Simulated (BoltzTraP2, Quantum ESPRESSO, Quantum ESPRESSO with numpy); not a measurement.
# NiO2: Seebeck coefficient, 300 K against p-type doping, fitted and tested on a withheld row

System: NiO2, 1 Ni and 2 O in the cell, space group P-3m1. Cell as run: a = 2.785, b = 2.785, c = 4.777 Å, angles 90.0, 90.0, 120.0°, 3 atoms. From the study “Carriers in NiO2”.

Method: DFT PBEsol, scalar-relativistic, plane waves, PseudoDojo norm-conserving pseudopotentials (Quantum ESPRESSO 7.5). Settings shared by all rows: cutoff 98 Ry. This run has no spin polarisation, although Ni can carry a moment. Semilocal functionals usually give gaps that are too small, and light masses that are too light along with them. The run has no spin, although the cell holds d or f elements that can carry moments.

Boltzmann transport in rigid bands with a constant relaxation time, without phonon drag. Mean of the diagonal.

Computed values, one withheld:

```tsv
p-type doping (cm⁻³)	Seebeck coefficient, 300 K (μV/K)
1.000e17	959.5
1.000e18	761.1
3.000e18	666.5
1.000e19	?
3.000e19	468.0
1.000e20	364.3
3.000e20	269.9
1.000e21	167.8
```

Q: Choose a law, fit it, and give the withheld Seebeck coefficient, 300 K (p-type doping = 1.000e19 cm⁻³).

**Law.** For a non-degenerate semiconductor the Seebeck coefficient moves by (k/e) ln 10 = 198 μV/K for each decade of carriers, a straight line in log10 n. Only rows with |S| over 200 μV/K (a picked bound, near the onset of degeneracy) and past any maximum of |S| are used. In symbols, S = c0 + c1 log10 n, with Seebeck coefficient, 300 K in μV/K.

**Fit.** Least squares on 6 rows: the means are 18.9052 for log10 n and 581.55 for the value; the sums about the means are Sxx = 8.62863 and Sxy = -1711.6. So c1 = Sxy/Sxx = -198.363 and c0 = 581.55 − c1 × 18.9052 = 4331.63.

```tsv
p-type doping (cm⁻³)	log10 n	computed	fit	computed − fit
1.000e17	17	959.5	959.46	0.04
1.000e18	18	761.1	761.10	0.00
3.000e18	18.477	666.5	666.48	0.02
3.000e19	19.477	468.0	468.11	-0.11
1.000e20	20	364.3	364.37	-0.07
3.000e20	20.477	269.9	269.75	0.15
```

The slope is -198 μV/K a decade, 100 % of the non-degenerate 198.

**Prediction.** At p-type doping = 1.000e19 cm⁻³, log10 n = 19, so the law predicts 562.73 μV/K. The computed value is 562.7 μV/K, within one unit of its last digit of the prediction. The row lies between fitted rows, so this is an interpolation. The miss is of the size of the rounding of the printed values.

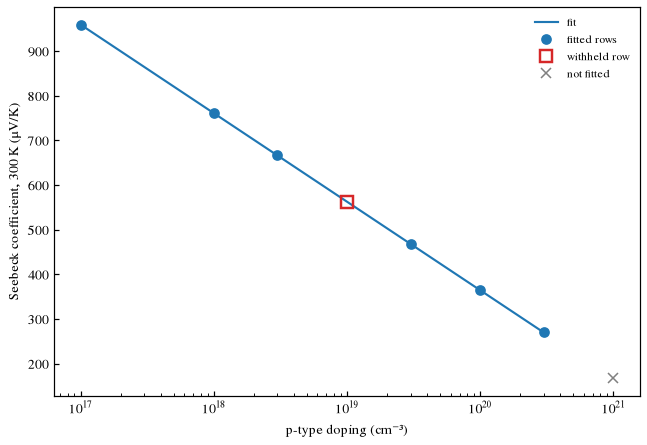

The rows, the fitted law and the withheld row.

Wall times in the study that this comes from, which may hold more runs than are used here (Quantum ESPRESSO's pw.x, PBEsol, NiO2, 3 atoms, cutoff 98 Ry), all on 4 MPI ranks of Arm Neoverse V2, shared host:

| run | k-mesh | dense mesh | runs | wall time |
| --- | --- | --- | --- | --- |
| SCF | 9×9×4 | – | 1 | 8.7 s |
| cell relaxation | 12×12×6 | – | 1 | 4.7 min |
| SCF | 12×12×6 | – | 1 | 24 s |
| states at fixed density | 18×18×8 | 18×18×8 | 1 | 31 s |
| bands at fixed density | – | – | 4 | 7.7 to 19 s each |

Each time is that of one step. Some steps read the files of earlier runs, which need not all be listed here.

[Launcher and loader lines and one remark on files are left out of these logs.]

[Logs are printed without paths, hosts, clocks, repeated set-up lines and the standing remarks that a program may print on its own settings, such as how far it seeks lower states.]

[Hosts, paths, dates, database ids (printed as entryN), source tags and the programs' standing remarks are cut or masked in the printed files.]
